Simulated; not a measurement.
# CaSe (Fm-3m): birefringence under uniaxial strain

Cubic CaSe (Fm-3m) is strained along the cube axis z = [001] with x and y held fixed, and the static electronic response is computed along x and z.

Cell: a, b, c = 4.180, 4.180, 4.180 Å (primitive vectors), 2 atoms.

Method: PBEsol, independent particles, k-mesh 8×8×8 with interpolation inside its cells, Gaussian parameter 0.1 eV.

Launch of the response step: `dft run input.yaml --threads 4 --pin off --max-ram 8192MiB --backend cpu --events-out ev --progress --plain --runs-dir out`. The series took 50 s in all, on 4 threads of AMD EPYC 7B13 (Zen 3), with other jobs on the host.

| strain along z (%) | ε∞ along x | ε∞ along z | ε_z − ε_x |
| --- | --- | --- | --- |
| -2.0 | ? | ? | ? |
| -1.0 | 6.3380 | 6.3625 | +0.0245 |
| +0.0 | 6.3185 | 6.3185 | +0.0000 |
| +1.0 | 6.3000 | 6.2785 | -0.0215 |
| +2.0 | 6.2822 | 6.2421 | -0.0401 |
| +3.0 | 6.2652 | 6.2091 | -0.0561 |

To first order the splitting is linear in the strain, ε_z − ε_x = −ε² (p₁₁ − p₁₂) · strain.

Working, on the rows shown:

| x = strain | y = ε_z − ε_x |
| --- | --- |
| -0.01 | 0.0245 |
| 0 | 0 |
| 0.01 | -0.0215 |
| 0.02 | -0.0401 |
| 0.03 | -0.0561 |

Means: x̄ = 0.01, ȳ = -0.01864. Σ(x − x̄)(y − ȳ) = -0.002013, Σ(x − x̄)² = 0.001. Slope = -0.002013 / 0.001 = -2.013; intercept = ȳ − slope · x̄ = 0.00149. The line misses the rows shown by at most 0.0029.

Question: Fill in the last column of the withheld row.

Answer: At x = -0.02 the line gives y = 0.04175. The run gave +0.0522, so the extrapolation is off by 0.01, 10 % of the range in the table. Beyond its data the fit drifts from the curve.

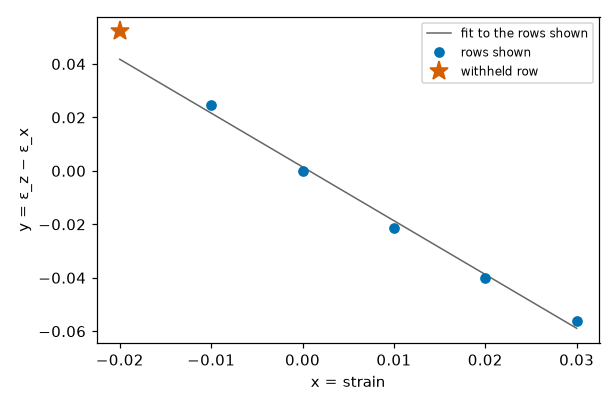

Between the rows on either side of x = 0 the slope is (-0.0215 − 0.0245) / (0.01 − (-0.01)) = -2.3. So p₁₁ − p₁₂ = +2.30 / 6.32² = +0.058, and 1 % of strain gives n_z − n_x = -0.0046. These are long-wavelength values at fixed fractional positions; over small gaps they hang strongly on the gap. The cell comes from an older database entry, whose edges can be off by a per cent or so. Excitons are left out and so are local fields; PBEsol gaps are as a rule too small. Spin-orbit coupling is left out.
